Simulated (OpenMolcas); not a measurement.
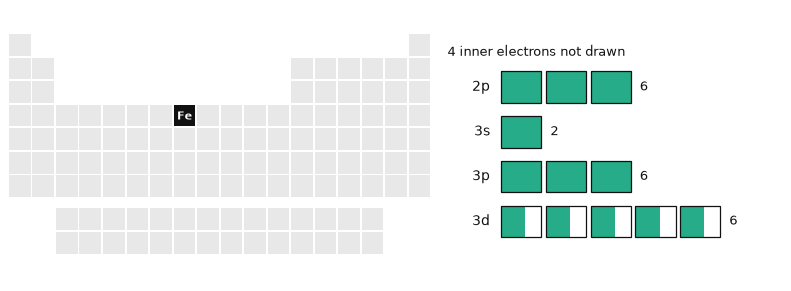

Left, the place of iron in the periodic table; right, the outer shells of the leading configuration of the lowest level: a box for each of the 2l + 1 orbitals, shaded by the share of the shell that is filled, with the electron count at the right.

**Fe²⁺: multiconfigurational calculation (part 1 of 2)**

System: Fe²⁺, among 6 point charges of −1.76 e at 1.93 Å, trigonal prism (D3h), axial distortion 1.11, whose field is part of the energies.
Method: state-averaged CASSCF, active space 6 electrons in the shell 3d, basis ANO-RCC-VTZP, DKH2 scalar Hamiltonian, spin-orbit coupling by RASSI with atomic mean-field integrals (OpenMolcas).

## The input
```
&GATEWAY
Coord
1

Fe 0.0 0.0 0.0
Basis=ANO-RCC-VTZP
Group=NoSym
NoMove
AngMom=0.0 0.0 0.0
AMFI
XField
6 Angstrom 0
1.571263 0.000000 1.120729 -1.760000
-0.785631 1.360753 1.120729 -1.760000
-0.785631 -1.360753 1.120729 -1.760000
1.571263 0.000000 -1.120729 -1.760000
-0.785631 1.360753 -1.120729 -1.760000
-0.785631 -1.360753 -1.120729 -1.760000
&SEWARD
&RASSCF
FileOrb=start.orb
Symmetry=1
Spin=5
nActEl=6 0 0
Inactive=9
Ras2=5
CIRoot=5 5 1
SDav=5
CIMx=300
Iter=120 100
PrWF=0.3
OrbListing=Nothing
MaxOrb=0
SupSym
1
15 10 11 12 13 14 27 28 29 30 31 32 33 34 35 36
>>> COPY $Project.JobIph JOB001
&RASSCF
FileOrb=start.orb
Symmetry=1
Spin=3
nActEl=6 0 0
Inactive=9
Ras2=5
CIRoot=45 45 1
SDav=45
CIMx=300
Iter=120 100
PrWF=0.3
OrbListing=Nothing
MaxOrb=0
SupSym
1
15 10 11 12 13 14 27 28 29 30 31 32 33 34 35 36
>>> COPY $Project.JobIph JOB002
&RASSCF
FileOrb=start.orb
Symmetry=1
Spin=1
nActEl=6 0 0
Inactive=9
Ras2=5
CIRoot=50 50 1
SDav=50
CIMx=300
Iter=120 100
PrWF=0.3
OrbListing=Nothing
MaxOrb=0
SupSym
1
15 10 11 12 13 14 27 28 29 30 31 32 33 34 35 36
>>> COPY $Project.JobIph JOB003
&RASSI
NrOfJobIphs=3 5 45 50
1 2 3 4 5
1 2 3 4 5 6 7 8 9 10 11 12 13 14 15 16 17 18 19 20 21 22 23 24 25 26 27
28 29 30 31 32 33 34 35 36 37 38 39 40 41 42 43 44 45
1 2 3 4 5 6 7 8 9 10 11 12 13 14 15 16 17 18 19 20 21 22 23 24 25 26 27
28 29 30 31 32 33 34 35 36 37 38 39 40 41 42 43 44 45 46 47 48 49 50
IphNames
JOB001
JOB002
JOB003
EJob
SpinOrbit
DIPRint=1.0
SOCoupling=1000.0
Subsets=2
Property=9
'ANGMOM' 1 'ANGMOM' 2 'ANGMOM' 3 'MLTPL  1' 1 'MLTPL  1' 2 'MLTPL  1' 3
'AMFI' 1 'AMFI' 2 'AMFI' 3
SOProperty=3
'ANGMOM' 1 'ANGMOM' 2 'ANGMOM' 3
```

The file start.orb holds starting orbitals from an earlier step. A driver script formed the levels outside the program, from RASSI's spin-orbit matrix and the active-space energies, averaged over the components of each term or state.

Launched with:
```bash
OMP_NUM_THREADS=1 MOLCAS_MEM=1689 MOLCAS_PROJECT=a pymolcas a.inp > a.log  # once for each step of the input, in one work folder
```

## The program's output (extracts)
```
--- SEWARD ---
Basis set label: FE.ANO-RCC...6S5P3D2F1G.

      Electronic valence basis set:
      ------------------
      Associated Effective Charge  26.000000 au
      Associated Actual Charge     26.000000 au
      Nuclear Model: Point charge

      Shell  nPrim  nBasis  Cartesian Spherical Contaminant
         s      21       6        X
         p      15       5        X
         d      10       3                 X
         f       6       2                 X
         g       4       1                 X
                  Relativistic Douglas-Kroll-Hess integrals:
                    - DKH order of Hamiltonian: 2
                    - DKH order of Properties : 0
                  Atomic mean-field integrals
--- RASSCF ---
Wave function specifications:
      -----------------------------

      Number of closed shell electrons          18
      Number of electrons in active shells       6
      Max number of holes in RAS1 space          0
      Max nr of electrons in RAS3 space          0
      Number of inactive orbitals                9
      Number of active orbitals                  5
      Number of secondary orbitals              45
      Spin quantum number                      2.0
      State symmetry                             1
Orbital specifications:
      -----------------------

      Symmetry species                           1
                                                 a
      Frozen orbitals                            0
      Inactive orbitals                          9
      Active orbitals                            5
      RAS1 orbitals                              0
      RAS2 orbitals                              5
      RAS3 orbitals                              0
      Secondary orbitals                        45
      Deleted orbitals                           0
      Number of basis functions                 59
      Number of CSFs                             5
      Number of root(s) required                 5
      Iter CI   SX   CI       RASSCF       Energy    max ROT     max BLB   max BLB  Level Ln srch  Step   QN
          iter iter root      energy       change     param      element    value   shift minimum  type update
 Nr of preliminary CI iterations:   1
      Total energies have been shifted. Add                -1000.00 au
        1   1   14    0  -276.27878288    0.00E+00  -1.25E-01*  11  28 1  1.59E-01*  0.00   0.00    SX    NO
        2   1   16    0  -276.30184498   -2.31E-02*  1.49E-01*   7  21 1  1.63E-01*  0.00   0.00    SX    NO
        3   1   14    0  -276.29429357    7.55E-03*  1.42E-01*   9  23 1 -1.49E-01*  0.00   0.00    SX    NO
        4   1   16    0  -276.30462952   -1.03E-02* -1.39E-01*   9  23 1  1.44E-01*  0.00   0.00    SX    NO
        5   1   14    0  -276.29741271    7.22E-03* -4.41E-02    9  23 1 -1.41E-01*  0.00   0.47    LS   YES
        6   1   14    0  -276.31894804   -2.15E-02* -6.38E-02    9  23 1 -4.75E-02*  0.00   1.67    SX   YES
        7   1   15    0  -276.32205733   -3.11E-03*  2.00E-02    9  23 1  3.63E-02*  0.00   0.64    QN   YES
        8   1   13    0  -276.32341216   -1.35E-03* -4.18E-03   12  29 1  2.71E-03*  0.00   0.94    QN   YES
        9   1   12    0  -276.32342694   -1.48E-05* -5.21E-04   12  34 1 -1.00E-03*  0.00   0.98    QN   YES
       10   1    9    0  -276.32342770   -7.55E-07*  5.89E-05    7  21 1  1.01E-04*  0.00   0.96    QN   YES
       11   1    9    0  -276.32342771   -1.64E-08* -1.47E-05    9  23 1  1.57E-05   0.00   1.03    QN   YES
       12   1    7    0  -276.32342771   -6.17E-10   3.41E-06    9  23 1 -6.12E-06   0.00   0.80    QN   YES
      Convergence after 12 iterations
       13   1    7    0  -276.32342771   -5.21E-11   3.41E-06    9  23 1 -4.62E-07   0.00   0.80    QN   YES
      Natural orbitals and occupation numbers for root  1
      sym 1:   1.000000   1.000000   2.000000   1.000000   1.000000
      Natural orbitals and occupation numbers for root  2
      sym 1:   2.000000   1.000000   1.000000   1.000000   1.000000
      Natural orbitals and occupation numbers for root  3
      sym 1:   2.000000   1.000000   1.000000   1.000000   1.000000
::    RASSCF root number  1 Total energy:  -1276.33600416
::    RASSCF root number  2 Total energy:  -1276.32516712
::    RASSCF root number  3 Total energy:  -1276.32516712
::    RASSCF root number  4 Total energy:  -1276.31540011
::    RASSCF root number  5 Total energy:  -1276.31540006
--- RASSCF ---
Wave function specifications:
      -----------------------------

      Number of closed shell electrons          18
      Number of electrons in active shells       6
      Max number of holes in RAS1 space          0
      Max nr of electrons in RAS3 space          0
      Number of inactive orbitals                9
      Number of active orbitals                  5
      Number of secondary orbitals              45
      Spin quantum number                      1.0
      State symmetry                             1
Orbital specifications:
      -----------------------

      Symmetry species                           1
                                                 a
      Frozen orbitals                            0
      Inactive orbitals                          9
      Active orbitals                            5
      RAS1 orbitals                              0
      RAS2 orbitals                              5
      RAS3 orbitals                              0
      Secondary orbitals                        45
      Deleted orbitals                           0
      Number of basis functions                 59
      Number of CSFs                            45
      Number of root(s) required                45
      Iter CI   SX   CI       RASSCF       Energy    max ROT     max BLB   max BLB  Level Ln srch  Step   QN
          iter iter root      energy       change     param      element    value   shift minimum  type update
 Nr of preliminary CI iterations:   1
      Total energies have been shifted. Add                -1000.00 au
        1   1   11    0  -276.16728779    0.00E+00   3.06E-02   11  28 1 -1.79E-02*  0.00   0.00    SX    NO
        2   1   14    0  -276.16745342   -1.66E-04*  2.72E-02    9  23 1 -2.68E-02*  0.00   0.00    SX    NO
        3   1   15    0  -276.16745111    2.31E-06* -2.82E-02    9  23 1  2.58E-02*  0.00   0.00    SX    NO
        4   1   14    0  -276.16728010    1.71E-04*  2.91E-02    9  23 1 -2.84E-02*  0.00   0.00    SX    NO
        5   1   15    0  -276.16725850    2.16E-05*  2.00E-02    9  23 1  2.99E-02*  0.00   0.49    SX   YES
        6   1   14    0  -276.16812578   -8.67E-04*  5.43E-03    9  23 1 -9.90E-03*  0.00   0.74    QN   YES
        7   1   12    0  -276.16825435   -1.29E-04*  6.16E-04    8  22 1 -6.20E-04*  0.00   1.08    QN   YES
        8   1    9    0  -276.16825509   -7.37E-07* -5.47E-05   12  34 1 -5.10E-05   0.00   0.97    QN   YES
        9   1    7    0  -276.16825509   -3.07E-09  -8.26E-06    8  22 1  1.20E-05   0.00   0.87    QN   YES
      Convergence after  9 iterations
       10   1    7    0  -276.16825509   -1.96E-10  -8.26E-06   12  29 1  1.28E-06   0.00   0.87    QN   YES
      Natural orbitals and occupation numbers for root  1
      sym 1:   1.336390   0.699274   1.928668   0.699276   1.336392
      Natural orbitals and occupation numbers for root  2
      sym 1:   1.336392   0.699274   1.928668   0.699276   1.336390
      Natural orbitals and occupation numbers for root  3
      sym 1:   1.111311   1.000000   1.777378   1.000000   1.111311
::    RASSCF root number  1 Total energy:  -1276.23444536
::    RASSCF root number  2 Total energy:  -1276.23444536
::    RASSCF root number  3 Total energy:  -1276.23070322
::    RASSCF root number  4 Total energy:  -1276.23070322
::    RASSCF root number  5 Total energy:  -1276.22613011
::    RASSCF root number  6 Total energy:  -1276.22613011
::    RASSCF root number  7 Total energy:  -1276.22537288
::    RASSCF root number  8 Total energy:  -1276.22537288
::    RASSCF root number  9 Total energy:  -1276.22025714
::    RASSCF root number 10 Total energy:  -1276.21827941
::    RASSCF root number 11 Total energy:  -1276.21515415
::    RASSCF root number 12 Total energy:  -1276.21515415
::    RASSCF root number 13 Total energy:  -1276.21096243
::    RASSCF root number 14 Total energy:  -1276.21096242
::    RASSCF root number 15 Total energy:  -1276.21028447
::    RASSCF root number 16 Total energy:  -1276.21028447
::    RASSCF root number 17 Total energy:  -1276.20289394
::    RASSCF root number 18 Total energy:  -1276.20289394
::    RASSCF root number 19 Total energy:  -1276.20267409
::    RASSCF root number 20 Total energy:  -1276.20177121
::    RASSCF root number 21 Total energy:  -1276.20177121
::    RASSCF root number 22 Total energy:  -1276.19929386
::    RASSCF root number 23 Total energy:  -1276.19929386
::    RASSCF root number 24 Total energy:  -1276.19443889
::    RASSCF root number 25 Total energy:  -1276.19443887
::    RASSCF root number 26 Total energy:  -1276.19226207
::    RASSCF root number 27 Total energy:  -1276.19226207
::    RASSCF root number 28 Total energy:  -1276.19207842
::    RASSCF root number 29 Total energy:  -1276.18769069
::    RASSCF root number 30 Total energy:  -1276.18769069
--- RASSCF ---
Wave function specifications:
      -----------------------------

      Number of closed shell electrons          18
      Number of electrons in active shells       6
      Max number of holes in RAS1 space          0
      Max nr of electrons in RAS3 space          0
      Number of inactive orbitals                9
      Number of active orbitals                  5
      Number of secondary orbitals              45
      Spin quantum number                      0.0
      State symmetry                             1
Orbital specifications:
      -----------------------

      Symmetry species                           1
                                                 a
      Frozen orbitals                            0
      Inactive orbitals                          9
      Active orbitals                            5
      RAS1 orbitals                              0
      RAS2 orbitals                              5
      RAS3 orbitals                              0
      Secondary orbitals                        45
      Deleted orbitals                           0
      Number of basis functions                 59
      Number of CSFs                            50
      Number of root(s) required                50
      Iter CI   SX   CI       RASSCF       Energy    max ROT     max BLB   max BLB  Level Ln srch  Step   QN
          iter iter root      energy       change     param      element    value   shift minimum  type update
 Nr of preliminary CI iterations:   1
      Total energies have been shifted. Add                -1000.00 au
        1   1   11    0  -276.09116353    0.00E+00   1.14E-02   11  28 1 -8.53E-03*  0.00   0.00    SX    NO
        2   1   14    0  -276.09122491   -6.14E-05* -9.86E-03    9  23 1 -1.36E-02*  0.00   0.00    SX    NO
        3   1   14    0  -276.09121466    1.02E-05* -1.01E-02    9  23 1  1.32E-02*  0.00   0.00    SX    NO
        4   1   14    0  -276.09118232    3.23E-05* -1.05E-02    9  23 1 -1.44E-02*  0.00   0.00    SX    NO
        5   1   14    0  -276.09116453    1.78E-05*  7.49E-03    9  23 1  1.52E-02*  0.00   0.49    SX   YES
        6   1   13    0  -276.09137876   -2.14E-04* -2.15E-03    9  23 1 -5.88E-03*  0.00   0.72    QN   YES
        7   1   12    0  -276.09141930   -4.05E-05* -1.25E-04    7  21 1 -1.62E-04*  0.00   1.04    QN   YES
        8   1    8    0  -276.09141935   -5.23E-08* -1.14E-05   12  34 1 -1.10E-05   0.00   0.97    QN   YES
        9   1    5    0  -276.09141935   -2.79E-10  -1.27E-06    8  22 1  3.25E-06   0.00   0.87    QN   YES
      Convergence after  9 iterations
       10   1    5    0  -276.09141935   -1.23E-11  -1.27E-06    9  47 1  1.97E-07   0.00   0.87    QN   YES
      Natural orbitals and occupation numbers for root  1
      sym 1:   1.461576   0.614882   1.847084   0.614882   1.461576
      Natural orbitals and occupation numbers for root  2
      sym 1:   1.000000   0.999999   2.000000   1.000001   1.000000
      Natural orbitals and occupation numbers for root  3
      sym 1:   1.000000   0.999999   2.000000   1.000001   1.000000
::    RASSCF root number  1 Total energy:  -1276.18421077
::    RASSCF root number  2 Total energy:  -1276.18247186
::    RASSCF root number  3 Total energy:  -1276.18247186
::    RASSCF root number  4 Total energy:  -1276.18108745
::    RASSCF root number  5 Total energy:  -1276.18108745
::    RASSCF root number  6 Total energy:  -1276.17917598
::    RASSCF root number  7 Total energy:  -1276.17917598
::    RASSCF root number  8 Total energy:  -1276.17358939
::    RASSCF root number  9 Total energy:  -1276.17358939
::    RASSCF root number 10 Total energy:  -1276.17203823
::    RASSCF root number 11 Total energy:  -1276.17203823
::    RASSCF root number 12 Total energy:  -1276.16951512
::    RASSCF root number 13 Total energy:  -1276.16951512
::    RASSCF root number 14 Total energy:  -1276.16561339
::    RASSCF root number 15 Total energy:  -1276.16561339
::    RASSCF root number 16 Total energy:  -1276.16171190
::    RASSCF root number 17 Total energy:  -1276.16171190
::    RASSCF root number 18 Total energy:  -1276.15877328
::    RASSCF root number 19 Total energy:  -1276.15812006
::    RASSCF root number 20 Total energy:  -1276.15812005
::    RASSCF root number 21 Total energy:  -1276.14727276
::    RASSCF root number 22 Total energy:  -1276.14727276
::    RASSCF root number 23 Total energy:  -1276.13342066
::    RASSCF root number 24 Total energy:  -1276.13095897
::    RASSCF root number 25 Total energy:  -1276.12646637
::    RASSCF root number 26 Total energy:  -1276.12646637
::    RASSCF root number 27 Total energy:  -1276.11750142
::    RASSCF root number 28 Total energy:  -1276.11750141
::    RASSCF root number 29 Total energy:  -1276.09406801
::    RASSCF root number 30 Total energy:  -1276.09345175
```

(Continued in part 2.) Outcome of the run: converged.

Cost: the OpenMolcas run behind this took 22 s on one thread (processor not recorded).
